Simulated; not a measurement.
# Geometry relaxation of CsGdO2 (part 1 of 2)

- system: CsGdO2 (P6₃/mmc, 8 atoms in the cell)
- method: DFT PBEsol+U, scalar-relativistic, plane waves, PAW, Ueff = 6 eV on Gd f, spin-polarised

The structure derives from a Materials Project entry. Figures and captions count atoms from 1; the log counts them from 0 in places.

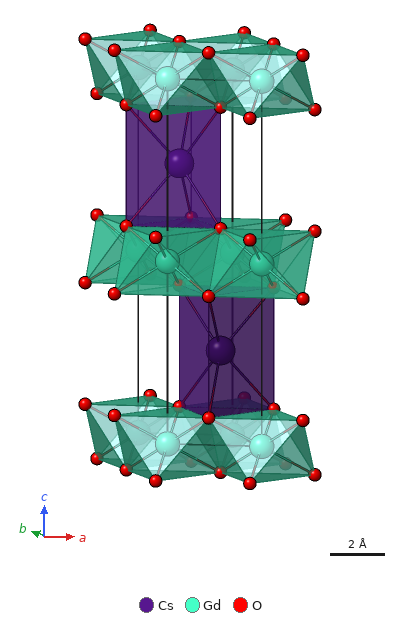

**Figure 1.** The starting structure (polyhedral view of the cell of the calculation, seen slightly off an axis; polyhedra are completed across the faces of the cell). An atom can appear more than once, as a periodic image.

## Results in brief

- outcome: converged
- space group (tolerance 0.01 Å): P6₃/mmc (194)
- electrons treated: 78
- free energy: −31881.5323 eV
- Fermi energy: 11.001 eV
- gap on the k-point mesh: 2.61 eV
- net moment of the cell: 14.00 μB
- integrated absolute moment: 14.25 μB
- pressure: 0.00 GPa
- final volume: 148.77 Å³
- largest force (length of the vector) at the end: 0.001 eV/Å
- final cell: a = 3.562 Å, b = 3.562 Å, c = 13.539 Å, α = 90.00°, β = 90.00°, γ = 120.00°
- hardware: 8 threads of Arm Neoverse V1, 24 GiB of memory available, shared host
- wall time: 44 s (CPU time 5.1 min)
- peak memory: 1.1 GiB

## Remarks

The electronic state found may not be the lowest one. DFT+U on an f shell has many self-consistent states, and spin–orbit coupling is left out here.

## Input
```yaml
crystal:
  lattice:
    - [3.60297669, 0.0, 0.0]
    - [-1.80148835, 3.12026934, 0.0]
    - [0.0, 0.0, 13.74411207]
  atoms:
    - { symbol: Cs, position: [0.3333333333, 0.6666666667, 0.75] }
    - { symbol: Cs, position: [0.6666666667, 0.3333333333, 0.25] }
    - { symbol: Gd, position: [0.0, 0.0, 0.0], spin: 7.57 }
    - { symbol: Gd, position: [0.0, 0.0, 0.5], spin: 7.57 }
    - { symbol: O, position: [0.3333333333, 0.6666666667, 0.41658508] }
    - { symbol: O, position: [0.3333333333, 0.6666666667, 0.08341492] }
    - { symbol: O, position: [0.6666666667, 0.3333333333, 0.58341492] }
    - { symbol: O, position: [0.6666666667, 0.3333333333, 0.91658508] }
basis:
  ecutwfc: 420
kpoints:
  mp_grid: { grid: [9, 9, 2] }
hamiltonian:
  xc: pbesol
  hubbard: { sites: [{ species: Gd, l: f, u_eff: 6.0 }] }
scf:
  occupations: { method: gaussian, width: 0.02 }
  lower_state_search: "off"
output:
  forces: true
  stress: true
  eigenvalues: true
  populations: true
  hubbard: { sites: [{ species: Gd, l: f }] }
magnetization:
  spin_polarized: true
relax:
  adjacent_minimum: "off"
  f_tol: 0.005
  max_steps: 80
  cell: { stress_tol: 0.05 }
```

Command:
```bash
dft run input.yaml --threads 8 --pin off --max-ram 14336MiB --backend cpu --events-out ev --progress --plain --runs-dir out
```

## The program's output
```
Cs: projections on atomic orbitals take those of the free atom [Kr 4d10] 5s2 5p6 6s1, of charge +0.00 (hamiltonian.pseudopotentials.projection_atoms); the dataset's partial waves leave at most 8.5e-6 of an orbital's norm unspanned inside its sphere
Gd: projections on atomic orbitals take those of the free atom [Kr 4d10] 4f7 5s2 5p6 5d1 6s2, of charge +0.00 (hamiltonian.pseudopotentials.projection_atoms); the dataset's partial waves leave at most 2.5e-4 of an orbital's norm unspanned inside its sphere
O: projections on atomic orbitals take those of the free atom [He] 2s2 2p4, of charge +0.00 (hamiltonian.pseudopotentials.projection_atoms); the dataset's partial waves leave at most 1.9e-8 of an orbital's norm unspanned inside its sphere
Engine: dft, aarch64-unknown-linux-gnu
Pseudopotentials: kind: paw
Pseudopotential: Cs, paw, valence charge 9, recommended cutoff 420 eV (normal), Cs.paw
Pseudopotential: Gd, paw, valence charge 18, recommended cutoff 420 eV (normal), Gd.paw
Pseudopotential: O, paw, valence charge 6, recommended cutoff 420 eV (normal), O.paw
Functional definition: PBEsol
  exchange = pbesol_x
  correlation = pbesol_c
Crystal: 8 atoms, lattice volume = 154.515 Å³
Basis set: ecut = 420 eV, 2949 PW (Γ), exchange–correlation on 50×50×192 points (8 copies of the dense FFT grid, shifted against one another)
Bands: 56, of which v1, the nominal top of the filled ones, is band 39 counted from 1 (38 counted from 0)
Symmetry: 24 space group operations
Space group: P63/mmc (ITA 194), of the structure as read, at distance tolerance 5.4e-5 Å
Magnetic group: BNS 194.263 (UNI 1493), of the structure as read, at distance tolerance 5.4e-5 Å
k-points: 24 of 162
Non-local potential: Cs, projectors of the file, l = 0: 3, l = 1: 2, l = 2: 2, l = 3: 2
Non-local potential: Gd, projectors of the file, l = 0: 3, l = 1: 2, l = 2: 2, l = 3: 3
Non-local potential: O, projectors of the file, l = 0: 2, l = 1: 2, l = 2: 1
PAW form: soft (Blöchl's): semilocal exchange-correlation on the pseudo side does not see the compensation charge
PAW frozen core: Cs, regenerated for the run's functional, and the local potential with it (the file was generated under x = pbe(κ = 0.804, μ = 0.2195149727645171), c = pbe(β = 0.06672455060314922))
PAW frozen core: Gd, regenerated for the run's functional, and the local potential with it (the file was generated under x = pbe(κ = 0.804, μ = 0.2195149727645171), c = pbe(β = 0.06672455060314922))
PAW frozen core: O, regenerated for the run's functional, and the local potential with it (the file was generated under x = pbe(κ = 0.804, μ = 0.2195149727645171), c = pbe(β = 0.06672455060314922))
PAW one-centre angular grid: Cs, 194 points (default); XC on 64 Gauss nodes
PAW one-centre angular grid: Gd, 590 points (default); XC on 64 Gauss nodes
PAW one-centre angular grid: O, 110 points (default); XC on 64 Gauss nodes
Initial density: superposition of atomic densities (chi_scale 0.1, normalization cell, long waves kept (reshape's long-wave potential 0.16 eV rms))
Starting moments: Σ|m| = 15.14 μB on 2 of 8 sites
Initial wavefunctions: pseudopotential atomic-orbital guess
Functional: x = pbesol(κ = 0.804, μ = 0.12345679012345678), c = pbesol(β = 0.046)
SCF iter   1: F=—  HF=-31876.329772 eV  |F-HF|=—  |Δ(HF+E_count)|=         —  Δρ=1.74e-1 (↑1.64e-1 ↓1.74e-1)  dr2=9.42e0  dr2_m=3.79e1  M=14.000 μB ∫|m|=14.975 μB  β_m=1.00  ethr=3.10e-3  ⟨swp⟩=8.3  Hψ=12217  notcnv=0  defer=2
preconditioner: auto → Resta (q_TF=auto, 2.435 Å⁻¹)  ε∞=4.7  [insulator: Δε(μ)=0.924 eV  Ē_g=13.314 eV  σ=0.020 eV  W_gap=1.00  n_scr=40 (ndim 8)  ℏωp=25.7 eV  f_vac=0.000  D(μ)=0.00/eV (n_scr^D=0)  ε∞_Penn≈4.7]
spin=Collinear: Resta preconditioning applied to the charge; magnetization (m = ρ↑ − ρ↓) channel mixes plain (no charge-response kernel on spin).
SCF iter   2: F=—  HF=-31869.165717 eV  |F-HF|=—  |Δ(HF+E_count)|=    7.16e0  Δρ=2.30e-2 (↑1.57e-2 ↓2.30e-2)  dr2=1.00e0  dr2_m=2.46e-1  M=14.000 μB ∫|m|=14.466 μB  β_m=1.00  ethr=3.10e-3  ⟨swp⟩=3.1  Hψ=6174  notcnv=0  defer=230
SCF iter   3: F=—  HF=-31875.108947 eV  |F-HF|=—  |Δ(HF+E_count)|=    5.94e0  Δρ=9.06e-3 (↑9.06e-3 ↓7.52e-3)  dr2=4.27e-1  dr2_m=5.33e-3  M=14.000 μB ∫|m|=14.312 μB  β_m=1.00  ethr=1.29e-3  ⟨swp⟩=2.7  Hψ=4732  notcnv=0  defer=230
SCF iter   4: F=—  HF=-31878.515546 eV  |F-HF|=—  |Δ(HF+E_count)|=    3.41e0  Δρ=2.90e-3 (↑2.90e-3 ↓1.87e-3)  dr2=3.48e-2  dr2_m=2.96e-3  M=14.000 μB ∫|m|=14.285 μB  β_m=0.30  ethr=5.47e-4  ⟨swp⟩=3.6  Hψ=6170  notcnv=0  defer=199
SCF iter   5: F=—  HF=-31880.048526 eV  |F-HF|=—  |Δ(HF+E_count)|=    1.53e0  Δρ=2.40e-3 (↑2.40e-3 ↓1.82e-3)  dr2=8.84e-3  dr2_m=3.19e-3  M=14.000 μB ∫|m|=14.277 μB  β_m=0.30  ethr=4.46e-5  ⟨swp⟩=3.6  Hψ=5755  notcnv=0  defer=199
Mixer restart at iter 5: flushing history
spin-set hold released at iteration 5 (site moments contracting): the magnetisation degrees of freedom join the quasi-Newton model from the next iteration; the mixer history was flushed
SCF iter   6: F=—  HF=-31880.768064 eV  |F-HF|=—  |Δ(HF+E_count)|=   7.20e-1  Δρ=1.93e-3 (↑1.93e-3 ↓1.83e-3)  dr2=5.08e-3  dr2_m=3.19e-3  M=14.000 μB ∫|m|=14.271 μB  β_m=0.65  ethr=1.13e-5  ⟨swp⟩=2.8  Hψ=5460  notcnv=0  defer=199
SCF iter   7: F=—  HF=-31881.479228 eV  |F-HF|=—  |Δ(HF+E_count)|=   7.11e-1  Δρ=1.33e-3 (↑1.33e-3 ↓5.08e-4)  dr2=1.59e-3  dr2_m=1.09e-3  M=14.000 μB ∫|m|=14.258 μB  β_m=0.63  ethr=6.51e-6  ⟨swp⟩=4.0  Hψ=6646  notcnv=0  defer=208
SCF iter   8: F=—  HF=-31881.478597 eV  |F-HF|=—  |Δ(HF+E_count)|=   6.31e-4  Δρ=4.50e-4 (↑3.08e-4 ↓4.50e-4)  dr2=3.53e-4  dr2_m=1.38e-4  M=14.000 μB ∫|m|=14.259 μB  β_m=0.65  ethr=2.04e-6  ⟨swp⟩=3.0  Hψ=5556  notcnv=0  defer=212
SCF iter   9: F=—  HF=-31881.478717 eV  |F-HF|=—  |Δ(HF+E_count)|=   1.20e-4  Δρ=2.08e-4 (↑2.08e-4 ↓1.70e-4)  dr2=1.26e-4  dr2_m=2.89e-5  M=14.000 μB ∫|m|=14.258 μB  β_m=0.76  ethr=4.52e-7  ⟨swp⟩=2.3  Hψ=4716  notcnv=0  defer=212
SCF iter  10: F=—  HF=-31881.478769 eV  |F-HF|=—  |Δ(HF+E_count)|=   5.17e-5  Δρ=1.46e-4 (↑1.46e-4 ↓1.28e-4)  dr2=8.40e-5  dr2_m=3.96e-6  M=14.000 μB ∫|m|=14.259 μB  β_m=0.63  ethr=1.62e-7  ⟨swp⟩=2.0  Hψ=4487  notcnv=0  defer=212
SCF iter  11: F=—  HF=-31881.478756 eV  |F-HF|=—  |Δ(HF+E_count)|=   1.24e-5  Δρ=2.21e-5 (↑2.20e-5 ↓2.21e-5)  dr2=5.38e-6  dr2_m=8.30e-9  M=14.000 μB ∫|m|=14.259 μB  β_m=0.81  ethr=1.08e-7  ⟨swp⟩=2.1  Hψ=3815  notcnv=0  defer=212
iter 12 did not close the SCF: its close was put off until two iterations running show no level that it waits for move by more than its bar (scf_convergence_deferred on its scf_iter line)
SCF iter  12: F=-31881.478758 eV  HF=-31881.478758 eV  |F-HF|=1.60e-8  |Δ(HF+E_count)|=   1.72e-6  Δρ=2.55e-6 (↑2.31e-6 ↓2.55e-6)  dr2=4.95e-8  dr2_m=1.11e-9  M=14.000 μB ∫|m|=14.259 μB  β_m=0.86  ethr=1.28e-10  ⟨swp⟩=14.3  Hψ=17157  notcnv=0
iter 13 did not close the SCF: its close was put off until two iterations running show no level that it waits for move by more than its bar (scf_convergence_deferred on its scf_iter line)
SCF iter  13: F=-31881.478758 eV  HF=-31881.478758 eV  |F-HF|=8.08e-10  |Δ(HF+E_count)|=   2.29e-8  Δρ=6.38e-7 (↑5.17e-7 ↓6.38e-7)  dr2=1.46e-9  dr2_m=1.87e-10  M=14.000 μB ∫|m|=14.259 μB  β_m=0.93  ethr=6.34e-11  ⟨swp⟩=2.1  Hψ=7920  notcnv=0
SCF iter  14: F=-31881.478758 eV  HF=-31881.478758 eV  |F-HF|=1.82e-11  |Δ(HF+E_count)|=   1.20e-9  Δρ=8.26e-8 (↑7.66e-8 ↓8.26e-8)  dr2=4.53e-11  dr2_m=2.62e-13  M=14.000 μB ∫|m|=14.259 μB  ethr=1.88e-12  ⟨swp⟩=1.0  Hψ=7114  notcnv=0
SCF 1 converged in 14 iterations: F = -31881.478758 eV  dr2 = 4.53e-11
  greatest PAW one-centre occupation: 0.999 electrons in one spin orbital (limit 2), on the Gd atom at site 3 (counted from 0), in its partial waves of l = 0
relax step   1: F+E_penalty+E_count = -31881.47875799 eV  Δ(F+E_penalty+E_count) = +0.000e0 eV  max|allowed force component| = 6.515e-2 eV/Å  Δτ_max = 0.0000 Å  P = -2.995 GPa  Ω = 154.515 Å³  (14 SCF iters, dr2 threshold 1.00e-7 eV, accepted)
Crystal: 8 atoms, lattice volume = 141.879 Å³
Basis set: ecut = 420 eV, 2739 PW (Γ), exchange–correlation on 50×50×192 points (8 copies of the dense FFT grid, shifted against one another)
Initial density: handed on by an earlier stage of this run
Starting moments: Σ|m| = 15.14 μB on 2 of 8 sites; this step starts from the density that it was given
Initial wavefunctions: those handed on with the density
iter 1 solved again at ethr=3.80e-5 eV; its pass at ethr=3.10e-3 eV (dr2=2.96e-2 eV) is discarded
SCF iter   1: F=—  HF=-31881.395649 eV  |F-HF|=—  |Δ(HF+E_count)|=         —  Δρ=1.15e-2 (↑9.53e-3 ↓1.15e-2)  dr2=3.00e-2  dr2_m=1.31e-1  M=14.000 μB ∫|m|=14.313 μB  β_m=0.30  ethr=3.80e-5  ⟨swp⟩=3.2  Hψ=15625  notcnv=0
preconditioner: auto → Resta (q_TF=auto, 2.469 Å⁻¹)  ε∞=4.4  [insulator: Δε(μ)=2.537 eV  Ē_g=14.467 eV  σ=0.020 eV  W_gap=1.00  n_scr=40 (ndim 8)  ℏωp=26.8 eV  f_vac=0.000  D(μ)=0.00/eV (n_scr^D=0)  ε∞_Penn≈4.4]
spin=Collinear: Resta preconditioning applied to the charge; magnetization (m = ρ↑ − ρ↓) channel mixes plain (no charge-response kernel on spin).
SCF iter   2: F=—  HF=-31881.418223 eV  |F-HF|=—  |Δ(HF+E_count)|=   2.26e-2  Δρ=8.27e-3 (↑7.10e-3 ↓8.27e-3)  dr2=1.38e-2  dr2_m=7.08e-2  M=14.000 μB ∫|m|=14.302 μB  β_m=0.65  ethr=3.80e-5  ⟨swp⟩=2.7  Hψ=5264  notcnv=0
SCF iter   3: F=—  HF=-31881.449132 eV  |F-HF|=—  |Δ(HF+E_count)|=   3.09e-2  Δρ=4.77e-4 (↑3.69e-4 ↓4.77e-4)  dr2=4.55e-4  dr2_m=1.36e-4  M=14.000 μB ∫|m|=14.268 μB  β_m=0.62  ethr=1.77e-5  ⟨swp⟩=3.0  Hψ=5829  notcnv=0
SCF iter   4: F=—  HF=-31881.449037 eV  |F-HF|=—  |Δ(HF+E_count)|=   9.45e-5  Δρ=2.61e-4 (↑2.30e-4 ↓2.61e-4)  dr2=1.56e-4  dr2_m=4.32e-5  M=14.000 μB ∫|m|=14.262 μB  β_m=0.73  ethr=5.83e-7  ⟨swp⟩=2.2  Hψ=5179  notcnv=0
SCF iter   5: F=—  HF=-31881.449070 eV  |F-HF|=—  |Δ(HF+E_count)|=   3.28e-5  Δρ=1.78e-4 (↑1.78e-4 ↓7.22e-5)  dr2=7.26e-5  dr2_m=6.41e-6  M=14.000 μB ∫|m|=14.257 μB  β_m=0.69  ethr=2.00e-7  ⟨swp⟩=2.0  Hψ=4646  notcnv=0
SCF iter   6: F=—  HF=-31881.449065 eV  |F-HF|=—  |Δ(HF+E_count)|=   4.78e-6  Δρ=5.55e-5 (↑2.47e-5 ↓5.55e-5)  dr2=6.65e-6  dr2_m=1.12e-6  M=14.000 μB ∫|m|=14.255 μB  β_m=0.75  ethr=9.31e-8  ⟨swp⟩=2.0  Hψ=3827  notcnv=0
iter 7 did not close the SCF: its close was put off until two iterations running show no level that it waits for move by more than its bar (scf_convergence_deferred on its scf_iter line)
SCF iter   7: F=-31881.449067 eV  HF=-31881.449067 eV  |F-HF|=9.00e-8  |Δ(HF+E_count)|=   1.30e-6  Δρ=1.21e-5 (↑1.05e-5 ↓1.21e-5)  dr2=5.93e-7  dr2_m=8.39e-8  M=14.000 μB ∫|m|=14.254 μB  β_m=0.87  ethr=1.03e-9  ⟨swp⟩=5.6  Hψ=13685  notcnv=0
iter 8 did not close the SCF: its close was put off until two iterations running show no level that it waits for move by more than its bar (scf_convergence_deferred on its scf_iter line)
SCF iter   8: F=-31881.449067 eV  HF=-31881.449067 eV  |F-HF|=8.55e-10  |Δ(HF+E_count)|=   2.13e-7  Δρ=1.18e-6 (↑1.17e-6 ↓1.18e-6)  dr2=1.29e-8  dr2_m=1.20e-10  M=14.000 μB ∫|m|=14.254 μB  β_m=0.94  ethr=7.61e-10  ⟨swp⟩=2.3  Hψ=8557  notcnv=0
SCF iter   9: F=-31881.449067 eV  HF=-31881.449067 eV  |F-HF|=1.46e-11  |Δ(HF+E_count)|=   2.97e-9  Δρ=3.81e-7 (↑3.81e-7 ↓3.17e-7)  dr2=5.32e-10  dr2_m=7.57e-11  M=14.000 μB ∫|m|=14.254 μB  ethr=1.65e-11  ⟨swp⟩=1.4  Hψ=7124  notcnv=0
SCF 2 converged in 9 iterations: F = -31881.449067 eV  dr2 = 5.32e-10
[... from here on the iterations of each SCF are left out, up to the last one ...]
relax step   2: F+E_penalty+E_count = -31881.44906692 eV  Δ(F+E_penalty+E_count) = +2.969e-2 eV  max|allowed force component| = 2.724e-1 eV/Å  Δτ_max = 0.0570 Å  P = +4.038 GPa  Ω = 141.879 Å³  energy of the carried Pulay correction = +2.814e-2 eV  (9 SCF iters, dr2 threshold 8.00e-7 eV, rejected (line search))
Crystal: 8 atoms, lattice volume = 149.433 Å³
Basis set: ecut = 420 eV, 2895 PW (Γ), exchange–correlation on 50×50×192 points (8 copies of the dense FFT grid, shifted against one another)
preconditioner: auto → Resta (q_TF=auto, 2.448 Å⁻¹)  ε∞=4.3  [insulator: Δε(μ)=2.647 eV  Ē_g=14.331 eV  σ=0.020 eV  W_gap=1.00  n_scr=40 (ndim 8)  ℏωp=26.1 eV  f_vac=0.005  D(μ)=0.00/eV (n_scr^D=0)  ε∞_Penn≈4.3]
spin=Collinear: Resta preconditioning applied to the charge; magnetization (m = ρ↑ − ρ↓) channel mixes plain (no charge-response kernel on spin).
SCF 3 converged in 10 iterations: F = -31881.540732 eV  dr2 = 1.58e-11
relax step   3: F+E_penalty+E_count = -31881.54073191 eV  Δ(F+E_penalty+E_count) = -6.197e-2 eV  max|allowed force component| = 2.209e-2 eV/Å  Δτ_max = 0.0088 Å  P = -0.218 GPa  Ω = 149.433 Å³  energy of the carried Pulay correction = +1.104e-2 eV  (10 SCF iters, accepted)
Crystal: 8 atoms, lattice volume = 148.946 Å³
preconditioner: auto → Resta (q_TF=auto, 2.449 Å⁻¹)  ε∞=4.3  [insulator: Δε(μ)=2.603 eV  Ē_g=14.355 eV  σ=0.020 eV  W_gap=1.00  n_scr=40 (ndim 8)  ℏωp=26.2 eV  f_vac=0.002  D(μ)=0.00/eV (n_scr^D=0)  ε∞_Penn≈4.3]
spin=Collinear: Resta preconditioning applied to the charge; magnetization (m = ρ↑ − ρ↓) channel mixes plain (no charge-response kernel on spin).
SCF 4 converged in 6 iterations: F = -31881.542178 eV  dr2 = 3.29e-8
relax step   4: F+E_penalty+E_count = -31881.54217844 eV  Δ(F+E_penalty+E_count) = -1.447e-3 eV  max|allowed force component| = 1.092e-2 eV/Å  Δτ_max = 0.0045 Å  P = +0.019 GPa  Ω = 148.946 Å³  energy of the carried Pulay correction = +1.211e-2 eV  (6 SCF iters, dr2 threshold 1.72e-7 eV, accepted)
Crystal: 8 atoms, lattice volume = 148.992 Å³
preconditioner: auto → Resta (q_TF=auto, 2.449 Å⁻¹)  ε∞=4.3  [insulator: Δε(μ)=2.608 eV  Ē_g=14.353 eV  σ=0.020 eV  W_gap=1.00  n_scr=40 (ndim 8)  ℏωp=26.2 eV  f_vac=0.002  D(μ)=0.00/eV (n_scr^D=0)  ε∞_Penn≈4.3]
spin=Collinear: Resta preconditioning applied to the charge; magnetization (m = ρ↑ − ρ↓) channel mixes plain (no charge-response kernel on spin).
SCF 5 converged in 5 iterations: F = -31881.542184 eV  dr2 = 1.31e-8
relax step   5: F+E_penalty+E_count = -31881.54218436 eV  Δ(F+E_penalty+E_count) = -5.915e-6 eV  max|allowed force component| = 1.290e-3 eV/Å  Δτ_max = 0.0010 Å  P = -0.006 GPa  Ω = 148.992 Å³  energy of the carried Pulay correction = +1.201e-2 eV  (5 SCF iters, dr2 threshold 2.85e-8 eV, accepted)
Basis set: ecut = 420 eV, 2895 PW (Γ), exchange–correlation on 48×48×192 points (8 copies of the dense FFT grid, shifted against one another)
Initial wavefunctions: pseudopotential atomic-orbital guess (no wavefunctions were taken with the density)
preconditioner: auto → Resta (q_TF=auto, 2.449 Å⁻¹)  ε∞=4.3  [insulator: Δε(μ)=2.607 eV  Ē_g=14.352 eV  σ=0.020 eV  W_gap=1.00  n_scr=40 (ndim 8)  ℏωp=26.2 eV  f_vac=0.002  D(μ)=0.00/eV (n_scr^D=0)  ε∞_Penn≈4.3]
spin=Collinear: Resta preconditioning applied to the charge; magnetization (m = ρ↑ − ρ↓) channel mixes plain (no charge-response kernel on spin).
SCF 6 converged in 6 iterations: F = -31881.532258 eV  dr2 = 2.83e-11
relax step   6: F+E_penalty+E_count = -31881.53225835 eV  Δ(F+E_penalty+E_count) = +9.926e-3 eV  max|allowed force component| = 1.354e-3 eV/Å  Δτ_max = 0.0000 Å  P = -0.126 GPa  Ω = 148.992 Å³  stress off target by 1.27e-1 GPa  SCF on the basis re-selected at this cell (its energy is not comparable with the rows above)  (6 SCF iters)
basis re-selected at this cell: Δ(F+E_penalty+E_count) = +9.926e-3 eV, ΔP = -0.120 GPa vs the last step (what re-selecting the basis moved, of the pressure what is left beyond the Pulay correction that the steps carried, after the strain that the cell walked since its last selection, with what the two solves' SCF thresholds leave and, on support functions, any second-order correction that the steps lacked; it is no measure of the basis error at this ecutwfc). The dense FFT grid was sized anew with the basis: this SCF ran on 24×24×96 points, the steps before it on 25×25×96, so part of this shift can come from that change (see relax.cell in the input reference). This SCF's stress stands 1.27e-1 GPa from its target on what of the cell is left free (relax.cell.stress_tol is 5.00e-2 GPa) and its largest allowed force component is 1.35e-3 eV/Å (relax.f_tol is 5.00e-3 eV/Å): not within both, so this SCF does not close the relaxation
Crystal: 8 atoms, lattice volume = 148.775 Å³
preconditioner: auto → Resta (q_TF=auto, 2.450 Å⁻¹)  ε∞=4.3  [insulator: Δε(μ)=2.606 eV  Ē_g=14.357 eV  σ=0.020 eV  W_gap=1.00  n_scr=40 (ndim 8)  ℏωp=26.2 eV  f_vac=0.002  D(μ)=0.00/eV (n_scr^D=0)  ε∞_Penn≈4.3]
spin=Collinear: Resta preconditioning applied to the charge; magnetization (m = ρ↑ − ρ↓) channel mixes plain (no charge-response kernel on spin).
SCF 7 converged in 5 iterations: F = -31881.532823 eV  dr2 = 1.77e-8
relax step   7: F+E_penalty+E_count = -31881.53282349 eV  Δ(F+E_penalty+E_count) = -5.651e-4 eV  max|allowed force component| = 1.421e-3 eV/Å  Δτ_max = 0.0005 Å  P = +0.003 GPa  Ω = 148.775 Å³  energy of the carried Pulay correction = +4.815e-4 eV  (5 SCF iters, dr2 threshold 4.03e-8 eV, accepted)
iter 1 solved again at ethr=9.11e-7 eV; its pass at ethr=3.10e-3 eV (dr2=7.10e-4 eV) is discarded
SCF iter   1: F=—  HF=-31881.532316 eV  |F-HF|=—  |Δ(HF+E_count)|=         —  Δρ=5.72e-6 (↑5.01e-6 ↓5.72e-6)  dr2=3.00e-8  dr2_m=4.70e-9  M=14.000 μB ∫|m|=14.252 μB  β_m=0.30  ethr=9.11e-7  ⟨swp⟩=3.6  Hψ=19917  notcnv=0
eigensolver tolerance schedule: the retry pair's looser diagonalisation over-reported the residual by 23664.63 of it (diagonalisation noise at an unbounded share of the residual, at the tolerance the schedule requests for it); recorded, not acted on — ethr = c·dr2/N_el stays at c = 1.0e-1
preconditioner: auto → Resta (q_TF=auto, 2.450 Å⁻¹)  ε∞=4.3  [insulator: Δε(μ)=2.607 eV  Ē_g=14.356 eV  σ=0.020 eV  W_gap=1.00  n_scr=40 (ndim 8)  ℏωp=26.2 eV  f_vac=0.002  D(μ)=0.00/eV (n_scr^D=0)  ε∞_Penn≈4.3]
spin=Collinear: Resta preconditioning applied to the charge; magnetization (m = ρ↑ − ρ↓) channel mixes plain (no charge-response kernel on spin).
SCF iter   2: F=—  HF=-31881.532317 eV  |F-HF|=—  |Δ(HF+E_count)|=   4.54e-7  Δρ=3.70e-6 (↑3.70e-6 ↓3.56e-6)  dr2=1.79e-8  dr2_m=1.89e-9  M=14.000 μB ∫|m|=14.252 μB  β_m=0.46  ethr=3.85e-11  ⟨swp⟩=4.0  Hψ=7065  notcnv=0
SCF iter   3: F=—  HF=-31881.532317 eV  |F-HF|=—  |Δ(HF+E_count)|=   1.15e-8  Δρ=2.11e-6 (↑1.88e-6 ↓2.11e-6)  dr2=4.48e-9  dr2_m=7.55e-10  M=14.000 μB ∫|m|=14.252 μB  β_m=0.66  ethr=2.30e-11  ⟨swp⟩=1.5  Hψ=2964  notcnv=0
SCF iter   4: F=—  HF=-31881.532317 eV  |F-HF|=—  |Δ(HF+E_count)|=   5.54e-9  Δρ=3.65e-7 (↑2.72e-7 ↓3.65e-7)  dr2=4.09e-10  dr2_m=7.34e-11  M=14.000 μB ∫|m|=14.252 μB  β_m=0.64  ethr=5.74e-12  ⟨swp⟩=2.0  Hψ=3927  notcnv=0
SCF iter   5: F=—  HF=-31881.532317 eV  |F-HF|=—  |Δ(HF+E_count)|=  3.64e-11  Δρ=2.83e-7 (↑1.26e-7 ↓2.83e-7)  dr2=1.96e-10  dr2_m=2.21e-11  M=14.000 μB ∫|m|=14.252 μB  β_m=0.82  ethr=1.00e-12  ⟨swp⟩=2.1  Hψ=3948  notcnv=0
SCF iter   6: F=-31881.532317 eV  HF=-31881.532317 eV  |F-HF|=3.64e-12  |Δ(HF+E_count)|=  2.18e-11  Δρ=3.48e-8 (↑3.48e-8 ↓2.49e-8)  dr2=2.81e-12  dr2_m=3.13e-13  M=14.000 μB ∫|m|=14.252 μB  ethr=1.00e-12  ⟨swp⟩=3.9  Hψ=9891  notcnv=0
SCF 8 converged in 6 iterations: F = -31881.532317 eV  dr2 = 2.81e-12
relax step   8: F+E_penalty+E_count = -31881.53231662 eV  Δ(F+E_penalty+E_count) = +5.069e-4 eV  max|allowed force component| = 1.432e-3 eV/Å  Δτ_max = 0.0000 Å  P = +0.000 GPa  Ω = 148.775 Å³  stress off target by 4.62e-3 GPa  SCF on the basis re-selected at this cell (its energy is not comparable with the rows above)  (6 SCF iters)
```
